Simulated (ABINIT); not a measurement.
## RbCl (Fm-3m): one start, several treatments of the self-energy

Aim: compare treatments of exchange, screening and correlation for the gap of RbCl (Fm-3m).

Main program and level: ABINIT 10.8.3; PBE and many-body steps on it, plane waves.

### 1. The starting structure

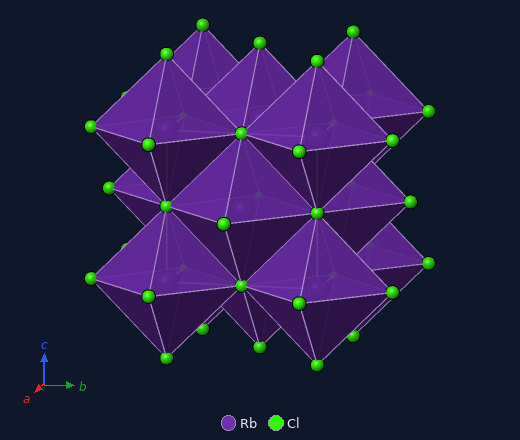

The cell as given, slightly off an axis (rubidium purple, chlorine green). This picture shows the conventional cell, with its axes. Some periodic images of atoms are drawn too.

Structure file:

```cif
data_structure
_symmetry_space_group_name_H-M 'P 1'
_symmetry_Int_Tables_number 1
_cell_length_a 4.6521
_cell_length_b 4.6521
_cell_length_c 4.6521
_cell_angle_alpha 60.000
_cell_angle_beta 60.000
_cell_angle_gamma 60.000
_cell_volume 71.19
loop_
_atom_site_label
_atom_site_type_symbol
_atom_site_fract_x
_atom_site_fract_y
_atom_site_fract_z
_atom_site_occupancy
Rb1 Rb 0.00000 0.00000 0.00000 1
Cl2 Cl 0.50000 0.50000 0.50000 1
```

The cell and positions come from the Crystallography Open Database and are kept as given unless a step says otherwise.

### 2. Empty states on the mesh, 4×4×4 mesh, 617 bands

This step: ABINIT 10.8.3; DFT, PBE, plane waves, norm-conserving pseudopotentials.

The sums over transitions need many empty states on a uniform mesh; this step solves for them.

Input file run.abi:

```
acell 3*1.0 Angstrom
rprim 
  -0.000000000000 3.289500000000 3.289500000000
  3.289500000000 -0.000000000000 3.289500000000
  3.289500000000 3.289500000000 -0.000000000000
ntypat 2
znucl 37 17
natom 2
typat 1 2
xred 
  0.000000000000 0.000000000000 0.000000000000
  0.500000000000 0.500000000000 0.500000000000
pp_dirpath "pseudos"
pseudos "Rb.upf, Cl.upf"
ecut 25
ngkpt 4 4 4
nshiftk 1
shiftk 0 0 0
kptopt 1
chksymbreak 0
irdden 1
istwfk *1
nband 617
prtvol 0
optdriver 6
gwr_task "HDIAGO"
paral_kgb 0
occopt 1
indata_prefix "in"
outdata_prefix "out"
tmpdata_prefix "tmp"
```

Launch:

```console
$ OMP_NUM_THREADS=1 mpirun -n 4 abinit run.abi > log
```

The log of the run:

```text
.Version 10.8.3 of ABINIT. v10.8.2 released Aug 2026.

 Symmetries : space group Fm -3 m (#225); Bravais cF (face-center cubic)
[... echo of the input left out ...]
== DATASET  1 ==================================================================
-   mpi_nproc: 4, omp_nthreads: 1 (-1 if OMP is not activated)

--- !DatasetInfo
iteration_state: {dtset: 1, }
dimensions: {natom: 2, nkpt: 8, mband: 617, nsppol: 1, nspinor: 1, nspden: 1, mpw: 2884, }
cutoff_energies: {ecut:  25.0, pawecutdg:  -1.0, }
[...]
Direct band gap semiconductor
 Fundamental gap:     5.003 (eV)
   VBM:    -1.409 (eV) at k: [ 0.0000E+00,  0.0000E+00,  0.0000E+00]
   CBM:     3.594 (eV) at k: [ 0.0000E+00,  0.0000E+00,  0.0000E+00]
 Direct gap:         5.003 (eV) at k: [ 0.0000E+00,  0.0000E+00,  0.0000E+00]

== END DATASET(S) ==============================================================
================================================================================

 -outvars: echo values of variables after computation  --------
           etotal      0.0000000000E+00
            nband         617
             nkpt           8
          spgroup         225
 [... the other variables as echoed above ...]

 Calculation completed.
```

It took 42 s on 4 MPI ranks of Arm Neoverse V1, shared host; peak memory 2.1 GiB; 2.8 min of CPU time.

This step gave:

```
gap                                                           : 5.003 eV
k of the valence top                                          : 0, 0, 0
k of the conduction bottom                                    : 0, 0, 0
least direct gap                                              : 5.003 eV
k points computed                                             : 8
lowest point of the top converged band, above the valence top : 234.4576 eV
```

On this mesh the gap is 5.003 eV.

The density comes from a self-consistent run that is not shown.

### 3. Screening, 4×4×4 mesh, 609 bands, screening to 304.8 eV

The RPA dielectric matrix is built and inverted for each q.

This step: RPA screening on PBE, plane waves, norm-conserving pseudopotentials.

Changes to run.abi since step 2:

```diff
@@ -20,10 +20,11 @@
 chksymbreak 0
-irdden 1
 istwfk *1
-nband 617
-prtvol 0
-optdriver 6
-gwr_task "HDIAGO"
-paral_kgb 0
 occopt 1
+irdwfk 1
+optdriver 3
+nband 609
+ecuteps 11.2
+inclvkb 2
+awtr 1
+symchi 1
 indata_prefix "in"
```

The log of the run:

```text
.Version 10.8.3 of ABINIT. v10.8.2 released Aug 2026.

 Symmetries : space group Fm -3 m (#225); Bravais cF (face-center cubic)
[... echo of the input left out ...]
== DATASET  1 ==================================================================
-   mpi_nproc: 4, omp_nthreads: 1 (-1 if OMP is not activated)

--- !DatasetInfo
iteration_state: {dtset: 1, }
dimensions: {natom: 2, nkpt: 8, mband: 609, nsppol: 1, nspinor: 1, nspden: 1, mpw: 2884, }
cutoff_energies: {ecut:  25.0, pawecutdg:  -1.0, }
electrons: {nelect:   1.60000000E+01, charge:   0.00000000E+00, occopt:   1.00000000E+00, tsmear:   1.00000000E-02, }

 SCREENING: Calculation of the susceptibility and dielectric matrices

 Based on a program developped by R.W. Godby, V. Olevano, G. Onida, and L. Reining.
 Incorporated in ABINIT by V. Olevano, G.-M. Rignanese, and M. Torrent.
.Using double precision arithmetic ; gwpc =  8

[... cell and pseudopotentials left out ...]
--------------------------------------------------------------------------------

 ==== K-mesh for the wavefunctions ====
 Number of points in the irreducible wedge :     8
[... list of points left out ...]
 Together with 48 symmetry operations and time-reversal symmetry
 yields    64 points in the full Brillouin Zone.

 ==== Q-mesh for the screening function ====
 Number of points in the irreducible wedge :     8
[... list of points left out ...]
 Together with 48 symmetry operations and time-reversal symmetry
 yields    64 points in the full Brillouin Zone.

 setmesh: FFT mesh size selected  =    36x   36x   36
          total number of points  =        46656

 vcoul_init : cutoff-mode = AUXILIARY_FUNCTION
 q-points for optical limit:   1
     1)      0.000010    0.000020    0.000030

- screening: taking advantage of time-reversal symmetry
- Maximum band index for partially occupied states nbvw = 8
- Remaining bands to be divided among processors   nbcw = 601
- Number of bands treated by each node ~150

 Number of electrons calculated from density =   16.0000; Expected =   16.0000
 average of density, n =  0.033305
 r_s =    1.9281
 omega_plasma =   17.6038 [eV]

 calculating chi0 at frequencies [eV] :
  1    0.000000E+00    0.000000E+00
  2    0.000000E+00    1.760384E+01

--------------------------------------------------------------------------------
  q-point number  1        q = ( 0.000000, 0.000000, 0.000000) [r.l.u.]
--------------------------------------------------------------------------------
[... chi0 elements left out ...]
 For q-point:  0.000010 0.000020 0.000030
  dielectric constant =   2.1892
  dielectric constant without local fields =   2.6010

  Average fulfillment of the sum rule on Im[epsilon] for q-point    1 :     95.53  [%]
[... wings left out ...]
  q-point number  2        q = ( 0.250000, 0.000000, 0.000000) [r.l.u.]
--------------------------------------------------------------------------------
[... chi0 elements left out ...]
  Average fulfillment of the sum rule on Im[epsilon] for q-point    2 :     96.17  [%]

 [... 6 further q-points ...]
```

Elapsed: 9.7 min, on 4 MPI ranks; peak memory 4.5 GiB.

Numbers from this step:

* ε∞ with local fields, on this mesh, along the program's q direction: 2.189
* the same without local fields: 2.601
* plasma frequency: 17.60 eV
* plane waves in the screening matrix: 869

Local fields lower ε∞ by 16 %.

### 4. G0W0, Godby-Needs plasmon pole

The self-energy is evaluated for the states that the input lists, and the levels follow from it, in one-shot runs by the linearised quasiparticle equation.

This step: G0W0 on PBE, plane waves, norm-conserving pseudopotentials.

Changes to run.abi since step 3:

```diff
@@ -23,8 +23,15 @@
 irdwfk 1
-optdriver 3
+optdriver 4
 nband 609
+gwcalctyp 0
+ecutsigx 25
+symsigma 1
+nkptgw 1
+kptgw 
+  0.0000000000 0.0000000000 0.0000000000
+bdgw 
+  6 12
 ecuteps 11.2
-inclvkb 2
-awtr 1
-symchi 1
+irdscr 1
+ppmodel 1
 indata_prefix "in"
```

The log of the run:

```text
.Version 10.8.3 of ABINIT. v10.8.2 released Aug 2026.

 Symmetries : space group Fm -3 m (#225); Bravais cF (face-center cubic)
[... echo of the input left out ...]
== DATASET  1 ==================================================================
-   mpi_nproc: 4, omp_nthreads: 1 (-1 if OMP is not activated)

--- !DatasetInfo
iteration_state: {dtset: 1, }
dimensions: {natom: 2, nkpt: 8, mband: 609, nsppol: 1, nspinor: 1, nspden: 1, mpw: 2884, }
cutoff_energies: {ecut:  25.0, pawecutdg:  -1.0, }
electrons: {nelect:   1.60000000E+01, charge:   0.00000000E+00, occopt:   1.00000000E+00, tsmear:   1.00000000E-02, }

 SIGMA: Calculation of the GW corrections

 Based on a program developped by R.W. Godby, V. Olevano, G. Onida, and L. Reining.
 Incorporated in ABINIT by V. Olevano, G.-M. Rignanese, and M. Torrent.
.Using double precision arithmetic ; gwpc =  8

[... cell and pseudopotentials left out ...]
--------------------------------------------------------------------------------

 ==== K-mesh for the wavefunctions ====
 Number of points in the irreducible wedge :     8
[... list of points left out ...]
 Together with 48 symmetry operations and time-reversal symmetry
 yields    64 points in the full Brillouin Zone.

 ==== Q-mesh for screening function ====
 Number of points in the irreducible wedge :     8
[... list of points left out ...]
 Together with 48 symmetry operations and time-reversal symmetry
 yields    64 points in the full Brillouin Zone.

 vcoul_init : cutoff-mode = AUXILIARY_FUNCTION
 q-points for optical limit:   1
     1)      0.000010    0.000020    0.000030
 setmesh: FFT mesh size selected  =    40x   40x   40
          total number of points  =        64000

 Number of electrons calculated from density =   16.0000; Expected =   16.0000
 average of density, n =  0.033305
 r_s =    1.9281
 omega_plasma =   17.6038 [eV]

 === KS Band Gaps ===
  >>>> For spin  1
   Minimum direct gap =   5.0027 [eV], located at k-point      :   0.0000  0.0000  0.0000
   Fundamental gap    =   5.0027 [eV], Top of valence bands at :   0.0000  0.0000  0.0000
                                       Bottom of conduction at :   0.0000  0.0000  0.0000
 SIGMA fundamental parameters:
 PLASMON POLE MODEL  1
 number of plane-waves for SigmaX                 2837
 number of plane-waves for SigmaC and W            869
 number of plane-waves for wavefunctions          2837
 number of bands                                   609
 number of independent spin polarizations            1
 number of spinorial components                      1
 number of k-points in IBZ                           8
 number of q-points in IBZ                           8
 number of symmetry operations                      48
 number of k-points in BZ                           64
 number of q-points in BZ                           64
 number of frequencies for dSigma/dE                 9
 frequency step for dSigma/dE [eV]                0.25
 number of omega for Sigma on real axis              0
 max omega for Sigma on real axis  [eV]           0.00
 zcut for avoiding poles [eV]                     0.10

 EPSILON^-1 parameters (SCR file):
 dimension of the eps^-1 matrix on file            869
 dimension of the eps^-1 matrix used               869
 number of plane-waves for wavefunctions          2837
 number of bands                                   609
 number of q-points in IBZ                           8
 number of frequencies                               2
 number of real frequencies                          1
 number of imag frequencies                          1

 matrix elements of self-energy operator (all in [eV])

 Perturbative Calculation

--- !SelfEnergy_ee
iteration_state: {dtset: 1, }
kpoint     : [   0.000,    0.000,    0.000, ]
spin       : 1
KS_gap     :    5.003
QP_gap     :    7.937
Delta_QP_KS:    2.935
data: !SigmaeeData |
     Band     E0 <VxcDFT>   SigX SigC(E0)      Z dSigC/dE  Sig(E)    E-E0       E
        6  -1.409 -14.024 -18.548   1.598   0.804  -0.243 -16.377  -2.353  -3.762
        7  -1.409 -14.024 -18.548   1.598   0.804  -0.243 -16.377  -2.353  -3.762
        8  -1.409 -14.024 -18.548   1.598   0.804  -0.243 -16.377  -2.353  -3.762
        9   3.594  -6.590  -3.001  -2.924   0.874  -0.144  -6.009   0.582   4.175
       10   6.578  -7.734  -3.429  -2.974   0.871  -0.148  -6.574   1.160   7.738
       11   6.578  -7.734  -3.429  -2.974   0.871  -0.148  -6.574   1.160   7.738
       12   6.578  -7.734  -3.429  -2.974   0.871  -0.148  -6.574   1.160   7.738

== END DATASET(S) ==============================================================
================================================================================

 -outvars: echo values of variables after computation  --------
           etotal      0.0000000000E+00
            nband         609
             nkpt           8
          spgroup         225
 [... the other variables as echoed above ...]

 Calculation completed.
```

Run time: 4.9 min. Hardware: 4 MPI ranks; peak memory 5.5 GiB.

Numbers from this step:

| Item | Value |
| --- | --- |
| G0W0 gap on the points computed | 7.937 eV |
| starting gap on the mesh | 5.003 eV |
| k of the valence top | 0, 0, 0 |
| k of the conduction bottom | 0, 0, 0 |
| Z at the valence top | 0.804 |
| Z at the conduction bottom | 0.874 |
| least direct G0W0 gap on the computed points | 7.937 eV |

The gap on the mesh goes from 5.00 eV to 7.94 eV, a correction of +2.93 eV.

### 5. G0W0, Hybertsen-Louie plasmon pole

Changes to run.abi since step 4:

```diff
@@ -35,3 +35,3 @@
 irdscr 1
-ppmodel 1
+ppmodel 2
 indata_prefix "in"
```

The log of the run:

```text
.Version 10.8.3 of ABINIT. v10.8.2 released Aug 2026.

 Symmetries : space group Fm -3 m (#225); Bravais cF (face-center cubic)
[... echo of the input left out ...]
== DATASET  1 ==================================================================
-   mpi_nproc: 4, omp_nthreads: 1 (-1 if OMP is not activated)

--- !DatasetInfo
iteration_state: {dtset: 1, }
dimensions: {natom: 2, nkpt: 8, mband: 609, nsppol: 1, nspinor: 1, nspden: 1, mpw: 2884, }
cutoff_energies: {ecut:  25.0, pawecutdg:  -1.0, }
electrons: {nelect:   1.60000000E+01, charge:   0.00000000E+00, occopt:   1.00000000E+00, tsmear:   1.00000000E-02, }

 SIGMA: Calculation of the GW corrections

 Based on a program developped by R.W. Godby, V. Olevano, G. Onida, and L. Reining.
 Incorporated in ABINIT by V. Olevano, G.-M. Rignanese, and M. Torrent.
.Using double precision arithmetic ; gwpc =  8

[... cell and pseudopotentials left out ...]
--------------------------------------------------------------------------------

 ==== K-mesh for the wavefunctions ====
 Number of points in the irreducible wedge :     8
[... list of points left out ...]
 Together with 48 symmetry operations and time-reversal symmetry
 yields    64 points in the full Brillouin Zone.

 ==== Q-mesh for screening function ====
 Number of points in the irreducible wedge :     8
[... list of points left out ...]
 Together with 48 symmetry operations and time-reversal symmetry
 yields    64 points in the full Brillouin Zone.

 vcoul_init : cutoff-mode = AUXILIARY_FUNCTION
 q-points for optical limit:   1
     1)      0.000010    0.000020    0.000030
 setmesh: FFT mesh size selected  =    40x   40x   40
          total number of points  =        64000

 Number of electrons calculated from density =   16.0000; Expected =   16.0000
[...]
number of q-points in BZ                           64
 number of frequencies for dSigma/dE                 9
 frequency step for dSigma/dE [eV]                0.25
 number of omega for Sigma on real axis              0
 max omega for Sigma on real axis  [eV]           0.00
 zcut for avoiding poles [eV]                     0.10

 EPSILON^-1 parameters (SCR file):
 dimension of the eps^-1 matrix on file            869
 dimension of the eps^-1 matrix used               869
 number of plane-waves for wavefunctions          2837
 number of bands                                   609
 number of q-points in IBZ                           8
 number of frequencies                               2
 number of real frequencies                          1
 number of imag frequencies                          1

 matrix elements of self-energy operator (all in [eV])

 Perturbative Calculation

--- !SelfEnergy_ee
iteration_state: {dtset: 1, }
kpoint     : [   0.000,    0.000,    0.000, ]
spin       : 1
KS_gap     :    5.003
QP_gap     :    8.349
Delta_QP_KS:    3.347
data: !SigmaeeData |
     Band     E0 <VxcDFT>   SigX SigC(E0)      Z dSigC/dE  Sig(E)    E-E0       E
        6  -1.409 -14.024 -18.548   1.053   0.849  -0.178 -16.969  -2.945  -4.354
        7  -1.409 -14.024 -18.548   1.053   0.849  -0.178 -16.969  -2.945  -4.354
        8  -1.409 -14.024 -18.548   1.053   0.849  -0.178 -16.969  -2.945  -4.354
        9   3.594  -6.590  -3.001  -3.141   0.895  -0.118  -6.189   0.402   3.995
       10   6.578  -7.734  -3.429  -3.219   0.892  -0.122  -6.765   0.969   7.547
       11   6.578  -7.734  -3.429  -3.219   0.892  -0.122  -6.765   0.969   7.547
       12   6.578  -7.734  -3.429  -3.219   0.892  -0.122  -6.765   0.969   7.547

== END DATASET(S) ==============================================================
================================================================================

 -outvars: echo values of variables after computation  --------
           etotal      0.0000000000E+00
            nband         609
             nkpt           8
          spgroup         225
 [... the other variables as echoed above ...]

 Calculation completed.
```

Elapsed: 4.7 min, on 4 MPI ranks; peak memory 5.3 GiB.

This step gave:

```yaml
g0w0_gap_on_the_points_computed: 8.349 eV
starting_gap_on_the_mesh: 5.003 eV
k_of_the_valence_top: 0, 0, 0
k_of_the_conduction_bottom: 0, 0, 0
z_at_the_valence_top: 0.849
z_at_the_conduction_bottom: 0.895
least_direct_g0w0_gap_on_the_computed_points: 8.349 eV
```

Against G0W0 in ABINIT (4×4×4 mesh, 609 bands, screening to 304.8 eV, Godby-Needs plasmon pole), the gap moves by +0.412 eV.

### 6. G0W0, von der Linden-Horsch plasmon pole

Changes to run.abi since step 5:

```diff
@@ -35,3 +35,3 @@
 irdscr 1
-ppmodel 2
+ppmodel 3
 indata_prefix "in"
```

The log of the run:

```text
.Version 10.8.3 of ABINIT. v10.8.2 released Aug 2026.

 Symmetries : space group Fm -3 m (#225); Bravais cF (face-center cubic)
[... echo of the input left out ...]
== DATASET  1 ==================================================================
-   mpi_nproc: 4, omp_nthreads: 1 (-1 if OMP is not activated)

--- !DatasetInfo
iteration_state: {dtset: 1, }
dimensions: {natom: 2, nkpt: 8, mband: 609, nsppol: 1, nspinor: 1, nspden: 1, mpw: 2884, }
cutoff_energies: {ecut:  25.0, pawecutdg:  -1.0, }
[...]
10   6.578  -7.734  -3.429  -3.338   0.919  -0.088  -6.846   0.889   7.467
       11   6.578  -7.734  -3.429  -3.338   0.919  -0.088  -6.846   0.889   7.467
       12   6.578  -7.734  -3.429  -3.338   0.919  -0.088  -6.846   0.889   7.467

== END DATASET(S) ==============================================================
================================================================================

 -outvars: echo values of variables after computation  --------
           etotal      0.0000000000E+00
            nband         609
             nkpt           8
          spgroup         225
 [... the other variables as echoed above ...]

 Calculation completed.
```

It took 1.8 min on 4 MPI ranks; peak memory 4.9 GiB; 7.3 min of CPU time.

Numbers from this step:

```
G0W0 gap on the points computed              : 8.295 eV
starting gap on the mesh                     : 5.003 eV
k of the valence top                         : 0, 0, 0
k of the conduction bottom                   : 0, 0, 0
least direct G0W0 gap on the computed points : 8.295 eV
```

Against G0W0 in ABINIT (4×4×4 mesh, 609 bands, screening to 304.8 eV, Godby-Needs plasmon pole), the gap moves by +0.358 eV.

(Part 1 of 2 ends here.)

[Paths, hosts, dates, memory and timing lines, banners, echoed tables and standing remarks are left out of the program output.]

[Logs are printed without paths, hosts, clocks, repeated set-up lines and the standing remarks that a program may print on its own settings, such as how far it seeks lower states.]

[Runs of the session that timed out or met a known fault of the program may be left out.]

[Hosts, paths, dates, database ids (printed as entryN), source tags and the programs' standing remarks are cut or masked in the printed files.]

[G0W0 gaps are taken among the corrected bands and points alone; a level outside them can change the order at an edge.]

[Where the unnamed code stands beside ABINIT at settings called matched, ABINIT's density can come from a denser mesh and the files from another edition; pairs whose starting gaps differed by over 0.03 eV were left out, so agreement reads better than it is.]
